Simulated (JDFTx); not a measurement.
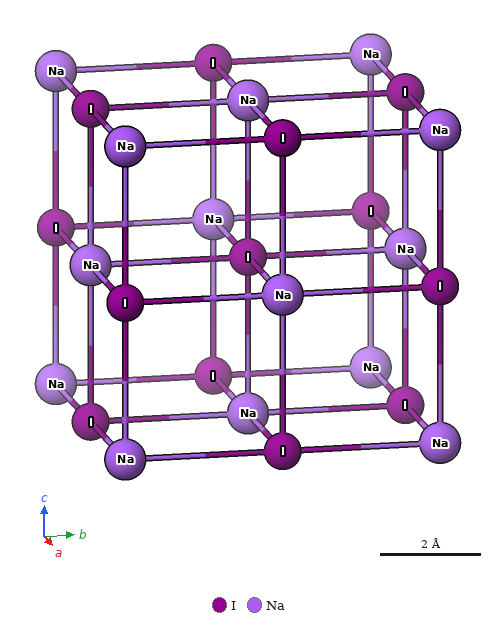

The input geometry (ball-and-stick view of the cell 4 times as large as that of the calculation, set on its symmetry axes, seen at an oblique angle). An atom can appear more than once, as a periodic image.

## Run report: NaI, band-structure run

NaI (Fm-3m, 2 atoms in the cell), computed with Kohn-Sham DFT of a periodic cell, r2SCAN, SG15-PBE-1.2, no spin polarisation (JDFTx 1.7.0 (patched build)).

The structure derives from an entry of the Crystallography Open Database.

### Log
```
*************** JDFTx 1.7.0 (patched build) ***************

Input parsed successfully to the following command list (including defaults):
[... the input with its defaults ...]

---------- Initializing the Grid ----------
R =
[            0      6.11591      6.11591  ]
[      6.11591            0      6.11591  ]
[      6.11591      6.11591            0  ]
unit cell volume = 457.523
G =
[  -0.513675   0.513675   0.513675  ]
[   0.513675  -0.513675   0.513675  ]
[   0.513675   0.513675  -0.513675  ]
Minimum fftbox size, Smin = [  72  72  72  ]
Chosen fftbox size, S = [  72  72  72  ]

---------- Initializing tighter grid for wavefunction operations ----------
R =
[            0      6.11591      6.11591  ]
[      6.11591            0      6.11591  ]
[      6.11591      6.11591            0  ]
unit cell volume = 457.523
G =
[  -0.513675   0.513675   0.513675  ]
[   0.513675  -0.513675   0.513675  ]
[   0.513675   0.513675  -0.513675  ]
Minimum fftbox size, Smin = [  52  52  52  ]
Chosen fftbox size, S = [  54  54  54  ]

---------- Exchange Correlation functional ----------
Initialized LibXC exchange functional 'Re-regularized SCAN exchange by Furness et al'
Initialized LibXC correlation functional 'Re-regularized SCAN correlation by Furness et al'

---------- Setting up pseudopotentials ----------
Width of ionic core gaussian charges (only for fluid interactions / plotting) set to 0

Reading pseudopotential file 'pseudo/I.upf':
  'I' pseudopotential, 'PBE' functional
  Generated using ONCVPSP code by D. R. Hamann
  17 valence electrons, 0 orbitals, 6 projectors, 602 radial grid points, with lMax = 2
  Core radius for overlap checks: 2.82 bohrs.

Reading pseudopotential file 'pseudo/Na.upf':
  'Na' pseudopotential, 'PBE' functional
  Generated using ONCVPSP code by D. R. Hamann
  9 valence electrons, 0 orbitals, 4 projectors, 602 radial grid points, with lMax = 1
  Core radius for overlap checks: 2.01 bohrs.

Initialized 2 species with 2 total atoms.

Folded 50 k-points by 1x1x1 to 50 k-points.

---------- Setting up k-points, bands, fillings ----------
No reducable k-points.
Computing the number of bands and number of electrons
Calculating initial fillings.
nElectrons:  26.000000   nBands: 19   nStates: 50

----- Setting up reduced wavefunction bases (one per k-point) -----
average nbasis = 5535.060 , ideal nbasis = 5528.371

---------- Setting up ewald sum ----------
Optimum gaussian width for ewald sums = 2.777740 bohr.
Real space sum over 1331 unit cells with max indices [  5  5  5  ]
Reciprocal space sum over 2197 terms with max indices [  6  6  6  ]

---------- Allocating electronic variables ----------
Reading n from file 'run.n' ... done
Reading tau from file 'run.tau' ... done
Initializing wave functions:  (No orbitals for LCAO)  bandwidth-limited random numbers

----------- Band structure minimization -------------
Minimization will be done independently for each quantum number.

---- Minimization of quantum number:     0  [ +0.0000000 +0.0000000 +0.0000000 ]  0.040000000 ----
BandDavidson: Iter:   0  Eband: +0.378781350317968
BandDavidson: Iter:   1  Eband: +0.071710906244808  dEband: -3.070704e-01
BandDavidson: Iter:   2  Eband: -0.198833663383285  dEband: -2.705446e-01
BandDavidson: Iter:   3  Eband: -0.302412251479879  dEband: -1.035786e-01
[... 743 lines of inner loops ...]
BandDavidson: Iter:  10  Eband: -0.329586773515725  dEband: -2.371620e-06
BandDavidson: Iter:  11  Eband: -0.329587434899793  dEband: -6.613841e-07
BandDavidson: Converged (dEband<1.000000e-06)
	FillingsUpdate:  mu: +0.236686734  nElectrons: 26.000000

Dumping 'bands.eigStats' ...
	eMin: -1.824577 at state 0 ( [ +0.000000 +0.000000 +0.000000 ] spin 0 )
	HOMO: +0.122812 at state 0 ( [ +0.000000 +0.000000 +0.000000 ] spin 0 )
	mu  : +0.236687
	LUMO: +0.284638 at state 0 ( [ +0.000000 +0.000000 +0.000000 ] spin 0 )
	eMax: +0.625342 at state 48 ( [ -0.458333 +0.083333 -0.458333 ] spin 0 )
	HOMO-LUMO gap: +0.161826
	Optical gap  : +0.161826 at state 0 ( [ +0.000000 +0.000000 +0.000000 ] spin 0 )
Done!
```

This output came from the following input.

### Input file
```
lattice \
    0.0000000000     3.2364000000     3.2364000000 \
    3.2364000000     0.0000000000     3.2364000000 \
    3.2364000000     3.2364000000     0.0000000000
latt-scale 1.889726124626 1.889726124626 1.889726124626
coords-type Lattice
ion I      0.5000000000     0.5000000000     0.5000000000 1
ion Na     0.0000000000     0.0000000000     0.0000000000 1

ion-species pseudo/I.upf
ion-species pseudo/Na.upf
elec-cutoff 40 320
elec-ex-corr mgga-x-r2scan mgga-c-r2scan
elec-smearing Fermi 0.0018374661
elec-n-bands 19
electronic-minimize nIterations 30 energyDiffThreshold 1e-06
davidson-band-ratio 1.3
forces-output-coords Cartesian
include path.kpoints
symmetries none
fix-electron-density run.$VAR

dump-name bands.$VAR
dump End Ecomponents EigStats BandEigs Kpoints Forces
```

### File path.kpoints
```
kpoint +0.0000000000 +0.0000000000 +0.0000000000 0.020000000000
kpoint +0.0714285714 +0.0000000000 +0.0714285714 0.020000000000
kpoint +0.1428571429 +0.0000000000 +0.1428571429 0.020000000000
kpoint +0.2142857143 +0.0000000000 +0.2142857143 0.020000000000
kpoint +0.2857142857 +0.0000000000 +0.2857142857 0.020000000000
kpoint +0.3571428571 +0.0000000000 +0.3571428571 0.020000000000
kpoint +0.4285714286 +0.0000000000 +0.4285714286 0.020000000000
kpoint +0.5000000000 +0.0000000000 +0.5000000000 0.020000000000
kpoint +0.5000000000 +0.0833333333 +0.5833333333 0.020000000000
kpoint +0.5000000000 +0.1666666667 +0.6666666667 0.020000000000
kpoint +0.5000000000 +0.2500000000 +0.7500000000 0.020000000000
kpoint +0.4375000000 +0.3125000000 +0.7500000000 0.020000000000
kpoint +0.3750000000 +0.3750000000 +0.7500000000 0.020000000000
kpoint +0.3281250000 +0.3281250000 +0.6562500000 0.020000000000
kpoint +0.2812500000 +0.2812500000 +0.5625000000 0.020000000000
kpoint +0.2343750000 +0.2343750000 +0.4687500000 0.020000000000
kpoint +0.1875000000 +0.1875000000 +0.3750000000 0.020000000000
kpoint +0.1406250000 +0.1406250000 +0.2812500000 0.020000000000
kpoint +0.0937500000 +0.0937500000 +0.1875000000 0.020000000000
kpoint +0.0468750000 +0.0468750000 +0.0937500000 0.020000000000
kpoint +0.0000000000 +0.0000000000 +0.0000000000 0.020000000000
kpoint +0.0833333333 +0.0833333333 +0.0833333333 0.020000000000
kpoint +0.1666666667 +0.1666666667 +0.1666666667 0.020000000000
kpoint +0.2500000000 +0.2500000000 +0.2500000000 0.020000000000
kpoint +0.3333333333 +0.3333333333 +0.3333333333 0.020000000000
kpoint +0.4166666667 +0.4166666667 +0.4166666667 0.020000000000
kpoint +0.5000000000 +0.5000000000 +0.5000000000 0.020000000000
kpoint +0.5250000000 +0.4500000000 +0.5250000000 0.020000000000
kpoint +0.5500000000 +0.4000000000 +0.5500000000 0.020000000000
kpoint +0.5750000000 +0.3500000000 +0.5750000000 0.020000000000
kpoint +0.6000000000 +0.3000000000 +0.6000000000 0.020000000000
kpoint +0.6250000000 +0.2500000000 +0.6250000000 0.020000000000
kpoint +0.5625000000 +0.2500000000 +0.6875000000 0.020000000000
kpoint +0.5000000000 +0.2500000000 +0.7500000000 0.020000000000
kpoint +0.5000000000 +0.2916666667 +0.7083333333 0.020000000000
kpoint +0.5000000000 +0.3333333333 +0.6666666667 0.020000000000
kpoint +0.5000000000 +0.3750000000 +0.6250000000 0.020000000000
kpoint +0.5000000000 +0.4166666667 +0.5833333333 0.020000000000
kpoint +0.5000000000 +0.4583333333 +0.5416666667 0.020000000000
kpoint +0.5000000000 +0.5000000000 +0.5000000000 0.020000000000
kpoint +0.4791666667 +0.4791666667 +0.5416666667 0.020000000000
kpoint +0.4583333333 +0.4583333333 +0.5833333333 0.020000000000
kpoint +0.4375000000 +0.4375000000 +0.6250000000 0.020000000000
kpoint +0.4166666667 +0.4166666667 +0.6666666667 0.020000000000
kpoint +0.3958333333 +0.3958333333 +0.7083333333 0.020000000000
kpoint +0.3750000000 +0.3750000000 +0.7500000000 0.020000000000
kpoint +0.6250000000 +0.2500000000 +0.6250000000 0.020000000000
kpoint +0.5833333333 +0.1666666667 +0.5833333333 0.020000000000
kpoint +0.5416666667 +0.0833333333 +0.5416666667 0.020000000000
kpoint +0.5000000000 +0.0000000000 +0.5000000000 0.020000000000
```

Launch command:
```bash
jdftx -c 2 -i bands.in -o bands.out
```

### Summary

- outcome: converged
- space group (tolerance 0.01 Å): Fm-3m (225)
- electrons treated: 26
- gap on the band path: 4.40 eV
- hardware: 2 threads of AMD EPYC (Zen 5), 64 GiB of memory available, shared host
- wall time: 60 s (CPU time 1.8 min)
- peak memory: 0.18 GiB

### Remarks

Points of doubt noted for this run: coarse mesh; metagga forces on grid. The k-point mesh is coarse for a cell of this size, so the results may not be converged.
